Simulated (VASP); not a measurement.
## A VASP study of In2Ni3S2 (r2SCAN): structure first, properties next

What structure and properties does r2SCAN give In2Ni3S2, and how near are they to the measured ones? The steps: relaxing cell and atoms (r2SCAN), single point with fields (r2SCAN), band structure (r2SCAN), total and projected DOS (r2SCAN), zone-centre phonons (r2SCAN), optical spectrum (r2SCAN), volume scan with r2SCAN, fit for r2SCAN and self-consistent run (r2SCAN), changed input. The start is a computed cell from the Materials Project.

Method: r2SCAN, spin-polarised from a ferromagnetic start; plane waves and PAW (In_d, Ni, S), in VASP 6.6.1.

Experimental background.

For Ni3In2S2, shandite (Bridgman-type melt-grown crystal, 300 K), “Quantum Linear Magnetoresistance and Fermi Liquid Behavior in Kagome Metal Ni3In2S2” (2024, arxiv:2402.10096) gives, by X-ray diffraction, refined: lattice constant a (a = b, hexagonal setting) 5.37 Å [room-temperature value]; lattice constant c (c, hexagonal setting) 13.53 Å [room-temperature value].

### Step 1. Starting point

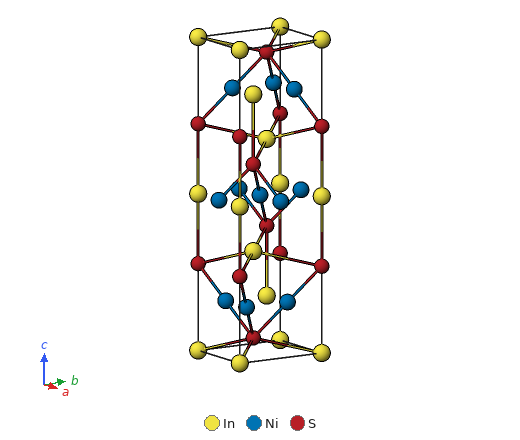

The starting structure, seen slightly off an axis (indium yellow, nickel blue, sulfur red). This picture shows the conventional cell, with its axes. Bonds to atoms that aren't drawn are left out. Some periodic images of atoms are drawn too.

Structure file:

```xyz
7
Lattice="2.6888 1.5524 4.4940 -2.6888 1.5524 4.4940 0.0000 -3.1048 4.4940" Properties=species:S:1:pos:R:3 pbc="T T T"
In    0.0000    0.0000    6.7411
In    0.0000    0.0000    0.0000
Ni    1.3444    0.7762    2.2470
Ni   -1.3444    0.7762    2.2470
Ni    0.0000   -1.5524    2.2470
S     0.0000    0.0000    9.7487
S     0.0000    0.0000    3.7335
```

### Step 2. Relaxing cell and atoms (r2SCAN)

The start need not lie at this functional's minimum. ISIF = 3 frees volume, shape and positions, and EDIFFG sets the threshold on forces and stress at which the search stops. r2SCAN adds the kinetic-energy density, costs more than a GGA and is run with LASPH.

Contents of INCAR:

```
SYSTEM = In2Ni3S2
PREC = Accurate
ENCUT = 400
EDIFF = 1E-06
NELM = 100
ISMEAR = 0
SIGMA = 0.05
LREAL = .FALSE.
ALGO = Normal
METAGGA = R2SCAN
LASPH = .TRUE.
NBANDS = 47
ISPIN = 2
MAGMOM = 0 0 1 1 1 0 0
LMAXMIX = 4
LORBIT = 11
LWAVE = .FALSE.
LCHARG = .FALSE.
KPAR = 4
IBRION = 2
NSW = 60
ISIF = 3
EDIFFG = -0.01
```

Contents of POSCAR:

```
In2Ni3S2
1.0
    2.6888421947      1.5524037649      4.4940345138
   -2.6888421947      1.5524037649      4.4940345138
    0.0000000000     -3.1048075299      4.4940345138
In Ni S
2 3 2
Direct
    0.5000000000      0.5000000000      0.5000000000
    0.0000000000      0.0000000000      0.0000000000
    0.5000000000      0.0000000000      0.0000000000
    0.0000000000      0.5000000000      0.0000000000
    0.0000000000      0.0000000000      0.5000000000
    0.7230808100      0.7230808100      0.7230808100
    0.2769191900      0.2769191900      0.2769191900
```

Contents of KPOINTS:

```
Automatic mesh
0
Gamma
5 5 5
0 0 0
```

PAW data sets: In_d, Ni and S (PBE family, release 64).

Started as:

```bash
$ mpirun -np 4 vasp_std
```

Output:

```text
[banner, memory and clock lines left out]
running    4 mpi-ranks, on    1 nodes
 distrk:  each k-point on    1 cores,    4 groups
 distr:  one band on    1 cores,    1 groups

 POSCAR found type information on POSCAR InNiS
 POSCAR found :  3 types and       7 ions
|                                                                             |
|               ----> ADVICE to this user running VASP <----                  |
|                                                                             |
|     You enforced a specific xc type in the INCAR file but a different       |
|     [... a line on the potential file left out ...]
|     I HOPE YOU KNOW WHAT YOU ARE DOING!                                     |
|                                                                             |

 LDA part: xc-table for (None), standard interpolation
 POSCAR, INCAR and KPOINTS ok, starting setup
 FFT: planning ... GRIDC
 FFT: planning ... GRID_SOFT
 FFT: planning ... GRID
 WAVECAR not read
 entering main loop
       N       E                     dE             d eps       ncg     rms          rms(c)
DAV:   1     0.531240532061E+03    0.53124E+03   -0.25683E+04  3580   0.164E+03
DAV:   2    -0.316523222703E+02   -0.56289E+03   -0.53650E+03  3572   0.421E+02
DAV:   3    -0.110141586375E+03   -0.78489E+02   -0.75568E+02  3901   0.174E+02
DAV:   4    -0.114602911694E+03   -0.44613E+01   -0.44202E+01  4263   0.415E+01
DAV:   5    -0.114815682182E+03   -0.21277E+00   -0.21268E+00  5449   0.856E+00    0.243E+01
DAV:   6    -0.109554336955E+03    0.52613E+01   -0.58035E+01  4220   0.106E+02    0.317E+01
DAV:   7    -0.100312215587E+03    0.92421E+01   -0.17736E+01  4495   0.701E+01    0.984E+00
DAV:   8    -0.100522112080E+03   -0.20990E+00   -0.40755E+00  5047   0.212E+01    0.539E+00
DAV:   9    -0.100461410412E+03    0.60702E-01   -0.84985E-01  4461   0.851E+00    0.197E+00
DAV:  10    -0.100464776872E+03   -0.33665E-02   -0.72169E-02  5075   0.245E+00    0.126E+00
DAV:  11    -0.100467042071E+03   -0.22652E-02   -0.17003E-02  4702   0.742E-01    0.876E-01
DAV:  12    -0.100467848258E+03   -0.80619E-03   -0.62547E-03  5458   0.838E-01    0.294E-01
DAV:  13    -0.100468089623E+03   -0.24137E-03   -0.14908E-03  4047   0.270E-01    0.113E-01
DAV:  14    -0.100468116854E+03   -0.27231E-04   -0.97190E-05  4960   0.821E-02    0.739E-02
DAV:  15    -0.100468137144E+03   -0.20290E-04   -0.41373E-05  4613   0.458E-02    0.321E-02
DAV:  16    -0.100468138781E+03   -0.16377E-05   -0.11266E-05  4649   0.274E-02    0.187E-02
DAV:  17    -0.100468138751E+03    0.30199E-07   -0.20835E-06  2964   0.116E-02
   1 F= -.10046814E+03 E0= -.10046621E+03  d E =-.100468E+03  mag=    -0.0208
 curvature:   0.00 expect dE= 0.000E+00 dE for cont linesearch  0.000E+00
 trial: gam= 0.00000 g(F)=  0.757E-04 g(S)=  0.604E-03 ort = 0.000E+00 (trialstep = 0.100E+01)
 search vector abs. value=  0.680E-03
 bond charge predicted
       N       E                     dE             d eps       ncg     rms          rms(c)
DAV:   1    -0.100472008509E+03   -0.38697E-02   -0.88502E-02  4293   0.262E+00    0.508E-01
DAV:   2    -0.100473122800E+03   -0.11143E-02   -0.31823E-02  4475   0.241E+00    0.557E-01
DAV:   3    -0.100468837456E+03    0.42853E-02   -0.12908E-02  4299   0.164E+00    0.161E-01
DAV:   4    -0.100468542149E+03    0.29531E-03   -0.11788E-03  4609   0.340E-01    0.727E-02
DAV:   5    -0.100468527764E+03    0.14385E-04   -0.18115E-04  4816   0.163E-01    0.224E-02
DAV:   6    -0.100468528871E+03   -0.11065E-05   -0.50070E-05  4372   0.685E-02    0.153E-02
DAV:   7    -0.100468528341E+03    0.52954E-06   -0.54730E-06  4206   0.196E-02
   2 F= -.10046853E+03 E0= -.10046670E+03  d E =-.389590E-03  mag=    -0.0237
[...]
3 F= -.10046854E+03 E0= -.10046673E+03  d E =-.404718E-03  mag=    -0.0243
[...]
4 F= -.10046873E+03 E0= -.10046696E+03  d E =-.184502E-03  mag=    -0.0210
 trial-energy change:   -0.000185  1 .order   -0.000213   -0.000337   -0.000089
 step:   0.6271(harm=  0.6271)  dis= 0.00044  next Energy=  -100.468773 (dE=-0.229E-03)
 bond charge predicted
       N       E                     dE             d eps       ncg     rms          rms(c)
DAV:   1    -0.100468917060E+03   -0.18993E-03   -0.46194E-03  4329   0.529E-01    0.105E-01
DAV:   2    -0.100468977103E+03   -0.60042E-04   -0.14986E-03  4480   0.558E-01    0.127E-01
DAV:   3    -0.100468769975E+03    0.20713E-03   -0.59908E-04  4204   0.352E-01    0.358E-02
DAV:   4    -0.100468749501E+03    0.20474E-04   -0.46499E-05  4738   0.805E-02    0.117E-02
DAV:   5    -0.100468748648E+03    0.85310E-06   -0.11535E-05  4631   0.326E-02    0.592E-03
DAV:   6    -0.100468748743E+03   -0.94567E-07   -0.15774E-06  2475   0.124E-02
   5 F= -.10046875E+03 E0= -.10046700E+03  d E =-.205273E-03  mag=    -0.0177
 curvature:  -0.66 expect dE=-0.348E-04 dE for cont linesearch -0.377E-05
 trial: gam=-0.16004 g(F)=  0.784E-07 g(S)=  0.528E-04 ort = 0.937E-04 (trialstep = 0.494E+00)
 search vector abs. value=  0.622E-04
 reached required accuracy - stopping structural energy minimisation
```

It took 3.2 min on 4 MPI ranks of Intel Xeon 6975P-C (Granite Rapids), shared host; peak memory 1.3 GiB.

The logs omit lines about the potential files and the build; timing stands in the text.

Parts of OUTCAR (step 2):

```text
ion  position               nearest neighbor table
   1  0.500  0.500  0.500-   5 2.69   5 2.69   3 2.69   3 2.69   4 2.69   4 2.69   6 3.01   7 3.01
                             2 3.83   2 3.83   2 3.83   2 3.83   2 3.83   2 3.83
   2  0.000  0.000  0.000-   3 2.73   4 2.73   4 2.73   3 2.73   5 2.73   5 2.73   6 3.20   7 3.20
                             6 3.20   7 3.20   6 3.20   7 3.20   1 3.83   1 3.83   1 3.83   1 3.83
   3  0.500  0.000  0.000-   6 2.15   7 2.15   4 2.69   4 2.69   1 2.69   1 2.69   5 2.69   5 2.69
                             2 2.73   2 2.73
   4  0.000  0.500  0.000-   6 2.15   7 2.15   3 2.69   3 2.69   1 2.69   5 2.69   1 2.69   5 2.69
                             2 2.73   2 2.73
   5  0.000  0.000  0.500-   6 2.15   7 2.15   1 2.69   1 2.69   3 2.69   4 2.69   4 2.69   3 2.69
                             2 2.73   2 2.73
   6  0.723  0.723  0.723-   5 2.15   4 2.15   3 2.15   1 3.01   2 3.20   2 3.20   2 3.20
   7  0.277  0.277  0.277-   5 2.15   4 2.15   3 2.15   1 3.01   2 3.20   2 3.20   2 3.20

  LATTYP: Found a trigonal (rhomboedric) cell.
 ALAT       =     5.4622500866
 COS(alpha) =     0.5153619991

 Subroutine GETGRP returns: Found 12 space group operations
 (whereof 12 operations were pure point group operations)

The static configuration has the point symmetry D_3d.

 Found     19 irreducible k-points:

   k-points           NKPTS =     19   k-points in BZ     NKDIM =     19   number of bands    NBANDS=     47

   dimension x,y,z NGX =    36 NGY =   36 NGZ =   36
   dimension x,y,z NGXF=    72 NGYF=   72 NGZF=   72

   ENCUT  =  400.0 eV  29.40 Ry    5.42 a.u.   8.91  8.91  8.91*2*pi/ulx,y,z

   NELECT =      68.0000    total number of electrons

 k-points in reciprocal lattice and weights: Automatic mesh
   0.00000000  0.00000000  0.00000000       0.008
   0.20000000  0.00000000  0.00000000       0.048
   0.40000000  0.00000000  0.00000000       0.048
   0.20000000  0.20000000  0.00000000       0.048
   0.40000000  0.20000000  0.00000000       0.096
  -0.40000000  0.20000000 -0.00000000       0.096
  -0.20000000  0.20000000  0.00000000       0.048
   0.40000000  0.40000000  0.00000000       0.048
  -0.40000000  0.40000000  0.00000000       0.048
[...]
0.40000000  0.40000000  0.40000000       0.016
  -0.40000000  0.40000000  0.40000000       0.048

 average (electrostatic) potential at core
       1 -98.3506       2 -98.4813       3 -88.2198       4 -88.2198       5 -88.2198
       6 -86.9088       7 -86.9088

 E-fermi :   8.5675

 spin component 1
 k-point     1 :       0.0000    0.0000    0.0000
  band No.  band energies     occupation
    ...
     32       7.1424      1.00000
     33       7.1424      1.00000
     34       7.7518      1.00000
     35       8.1867      1.00000
     36       8.1867      1.00000
     37       9.1494      0.00000
     38       9.1851      0.00000
     39      12.6124      0.00000
     40      12.6124      0.00000
     41      13.7244      0.00000
    ...

 k-point     2 :       0.2000    0.0000    0.0000
  band No.  band energies     occupation
    ...
     31       6.9584      1.00000
     32       7.2255      1.00000
     33       7.5457      1.00000
     34       8.0224      1.00000
     35       8.5380      0.79846
     36       8.6960      0.00014
     37       9.5266      0.00000
     38      10.4789      0.00000
     39      12.5191      0.00000
     40      12.7230      0.00000
    ...

 k-point     3 :       0.4000    0.0000    0.0000
  band No.  band energies     occupation
    ...
     30       6.8737      1.00000
     31       7.1037      1.00000
     32       7.1084      1.00000
     33       8.1524      1.00000
     34       8.2149      1.00000
     35       9.0328      0.00000
     36       9.7823      0.00000
     37      10.0536      0.00000
     38      11.8715      0.00000
     39      11.9124      0.00000
    ...

 k-point     4 :       0.2000    0.2000    0.0000
  band No.  band energies     occupation
    ...
     30       6.9387      1.00000
     31       7.1477      1.00000
     32       7.1927      1.00000
     33       7.3773      1.00000
     34       7.8314      1.00000
     35       8.8341      0.00000
     36       9.2974      0.00000
     37       9.7195      0.00000
     38      10.5357      0.00000
     39      11.9493      0.00000
    ...

 k-point     5 :       0.4000    0.2000    0.0000
  band No.  band energies     occupation
    ...
     30       6.9943      1.00000
     31       7.0351      1.00000
     32       7.2634      1.00000
     33       7.5647      1.00000
     34       8.1152      1.00000
     35       9.0576      0.00000
     36      10.2582      0.00000
     37      10.4082      0.00000
     38      11.0985      0.00000
     39      12.1644      0.00000
    ...

 k-point     6 :      -0.4000    0.2000   -0.0000
  band No.  band energies     occupation
    ...
     29       6.8087      1.00000
     30       6.8778      1.00000
     31       7.1582      1.00000
     32       7.1624      1.00000
     33       7.6044      1.00000
     34       8.6091      0.11959
     35       8.9834      0.00000
     36       9.8753      0.00000
     37      10.8473      0.00000
     38      11.3765      0.00000
    ...

  Total        0.0487956      0.0487956      0.0538605      0.0000000     -0.0000000      0.0000000
  in kB        0.6952553      0.6952553      0.7674222      0.0000000     -0.0000000      0.0000000
  external PRESSURE =       0.7193110 kB  Pullay stress =       0.0000000 kB

  energy-cutoff  :      400.00
  volume of cell :      112.45
      direct lattice vectors                 reciprocal lattice vectors
     2.683450359  1.549290787  4.507847473     0.186327278  0.107576104  0.073945122
    -2.683450359  1.549290787  4.507847473    -0.186327278  0.107576104  0.073945122
    -0.000000000 -3.098581574  4.507847473     0.000000000 -0.215152208  0.073945122

 POSITION                                       TOTAL-FORCE (eV/Angst)
 -----------------------------------------------------------------------------------
     -0.00000     -0.00000      6.76177        -0.000000      0.000000      0.000000
     -0.00000     -0.00000      0.00000        -0.000000      0.000000      0.000000
      1.34173      0.77465      2.25392        -0.000000      0.000000      0.000000
     -1.34173      0.77465      2.25392         0.000000      0.000000      0.000000
     -0.00000     -1.54929      2.25392         0.000000      0.000000      0.000000
     -0.00000     -0.00000      9.78070        -0.000000     -0.000000      0.000901
     -0.00000     -0.00000      3.74284         0.000000      0.000000     -0.000901
 -----------------------------------------------------------------------------------
    total drift:                               -0.000000      0.000000      0.000000

  FREE ENERGIE OF THE ION-ELECTRON SYSTEM (eV)
  ---------------------------------------------------
  free  energy   TOTEN  =      -100.4687487426 eV

  energy  without entropy=     -100.4652450323  energy(sigma->0) =     -100.46699689

 reached required accuracy - stopping structural energy minimisation

 total charge
# of ion       s       p       d       tot
------------------------------------------
    1        0.922   0.624   9.885  11.431
    2        0.900   0.581   9.885  11.366
    3        0.456   0.564   8.484   9.503
    4        0.456   0.564   8.484   9.503
    5        0.456   0.564   8.484   9.503
    6        1.331   2.382   0.000   3.713
    7        1.331   2.382   0.000   3.713
--------------------------------------------------
tot          5.851   7.659  45.221  58.732

 magnetization (x)
# of ion       s       p       d       tot
------------------------------------------
    1       -0.002   0.001   0.000  -0.001
    2        0.000   0.000   0.000   0.000
    3       -0.000   0.000  -0.005  -0.005
    4       -0.000   0.000  -0.005  -0.005
    5       -0.000   0.000  -0.005  -0.005
    6       -0.000  -0.001   0.000  -0.001
    7       -0.000  -0.001   0.000  -0.001
--------------------------------------------------
tot         -0.002   0.000  -0.016  -0.018

[... 6 further parts left out ...]
```

CONTCAR:

```
In2Ni3S2
   1.00000000000000
     2.6834503589920065    1.5492907871024388    4.5078474732493525
    -2.6834503589920065    1.5492907871024388    4.5078474732493525
    -0.0000000000000000   -3.0985815743049843    4.5078474732494591
  In              Ni              S
     2     3     2
Direct
     0.5000000000000000    0.5000000000000000    0.5000000000000000
     0.0000000000000000    0.0000000000000000    0.0000000000000000
     0.5000000000000000    0.0000000000000000    0.0000000000000000
     0.0000000000000000    0.5000000000000000    0.0000000000000000
     0.0000000000000000    0.0000000000000000    0.5000000000000000
     0.7232349648382249    0.7232349648382249    0.7232349648382249
     0.2767650351617751    0.2767650351617751    0.2767650351617751
```

The moments of the start collapse, so the state is non-magnetic; other starts or orders were not tried. The k-mesh is coarse for a metal. The PAW data sets were made with PBE, which is usual practice but a small mismatch for other functionals. The run keeps the 12 symmetry operations of its start, so it cannot find a distortion of lower symmetry.

The steps of the relaxation:

| step | energy less that of the first step (eV) | largest force (eV/Å) | pressure (GPa) | volume (Å³) |
| --- | --- | --- | --- | --- |
| 1 | 0.0000 | 0.0280 | -0.11 | 112.55 |
| 2 | -0.0004 | 0.0077 | 0.15 | 112.37 |
| 3 | -0.0004 | 0.0159 | 0.23 | 112.34 |
| 4 | -0.0006 | 0.0040 | 0.07 | 112.42 |
| 5 | -0.0006 | 0.0009 | 0.07 | 112.45 |

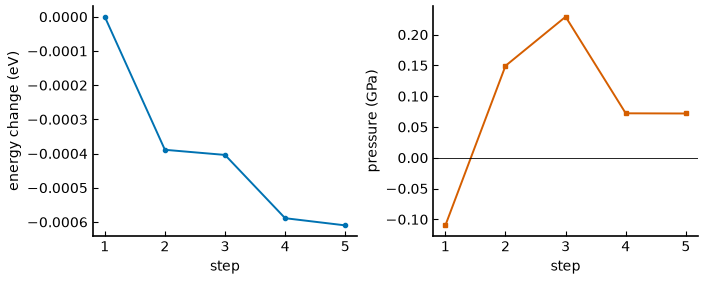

Energy and pressure along the relaxation.

| conventional cell, symmetrised | before | after | change |
| --- | --- | --- | --- |
| a (Å) | 5.378 | 5.367 | -0.2 % |
| b (Å) | 5.378 | 5.367 | -0.2 % |
| c (Å) | 13.482 | 13.524 | +0.3 % |
| volume (Å³/atom) | 16.08 | 16.06 | -0.1 % |

The relaxed structure:

```cif
data_structure
_symmetry_space_group_name_H-M 'P 1'
_symmetry_Int_Tables_number 1
_cell_length_a 5.4701
_cell_length_b 5.4701
_cell_length_c 5.4701
_cell_angle_alpha 58.756
_cell_angle_beta 58.756
_cell_angle_gamma 58.756
_cell_volume 112.45
loop_
_atom_site_label
_atom_site_type_symbol
_atom_site_fract_x
_atom_site_fract_y
_atom_site_fract_z
_atom_site_occupancy
In1 In 0.50000 0.50000 0.50000 1
In2 In 0.00000 0.00000 0.00000 1
Ni3 Ni 0.50000 0.00000 0.00000 1
Ni4 Ni 0.00000 0.50000 0.00000 1
Ni5 Ni 0.00000 0.00000 0.50000 1
S6 S 0.72323 0.72323 0.72323 1
S7 S 0.27677 0.27677 0.27677 1
```

Numbers from this step:

```yaml
electrons: 68
bands: 47
irreducible_k_points: 19
symmetry_operations: 12
free_energy_toten: -100.4687 eV
energy_at_zero_smearing: -100.4670 eV
fermi_energy: 8.568 eV
pressure: 0.07193 GPa
moment_of_the_cell_from_the_last_line_of_the_log: -0.0177 μB
metallic: yes
scf_cycles_over_all_ionic_steps: 42
```

Spin moment in the PAW sphere by atom:

| atom | spin moment in the PAW sphere (μB) |
| --- | --- |
| In1 | -0.0010 |
| In2 | 0.0000 |
| Ni3 | -0.0050 |
| Ni4 | -0.0050 |
| Ni5 | -0.0050 |
| S6 | -0.0010 |
| S7 | -0.0010 |

It ends with a largest force of 0.001 eV/Å and a pressure of 0.07 GPa.

(Continued in part 2 of 7.)

[Lines on the potential files, build, host, timing and source positions are cut from VASP's logs without a mark.]

[Logs are printed without paths, hosts, clocks, repeated set-up lines and the standing remarks that a program may print on its own settings, such as how far it seeks lower states.]

[Hosts, paths, dates, database ids (printed as entryN), source tags and the programs' standing remarks are cut or masked in the printed files.]

[A measured line is paired with the nearest computed mode of its activity, which favours agreement.]

[In band tables of VASP the shares of atoms and orbitals are scaled to a sum of 1 inside the atoms' spheres.]
